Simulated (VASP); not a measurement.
# Atoms in BaCo₂As₂

BaCo₂As₂ in the tetragonal space group I4/mmm; a = 3.915 Å and c = 12.502 Å. The picture shows the structure after relaxing cell and atoms with vdW-DF in VASP.

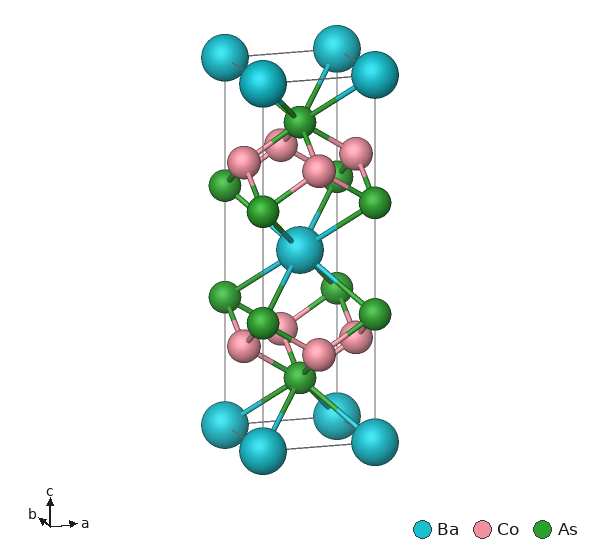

An atom on a face belongs half to this cell, one on an edge a quarter and one at a corner an eighth, since the neighbouring cells share it. That gives:

```
element        place  drawn  share of each  atoms
     Ba  at a corner      8            1/8      1
     Ba       inside      1              1      1
     Co    on a face      8            1/2      4
     As   on an edge      8            1/4      2
     As       inside      2              1      2
```

So the cell holds 2 Ba, 4 Co and 4 As, which is two formula units of BaCo₂As₂.

Its volume is 191.64 Å³ and the atoms in it weigh 810.07 u, so the density is 810.07 × 1.6605 / 191.64 = 7.02 g/cm³.

Measured cost: 2.2 min on 8 MPI ranks of AMD EPYC 9R45 (Zen 5), shared host (VASP, cell relaxation, vdW-DF-cx, spin-polarised, BaCo2As2, 5 atoms, k-mesh 8×8×8, cutoff 450 eV).
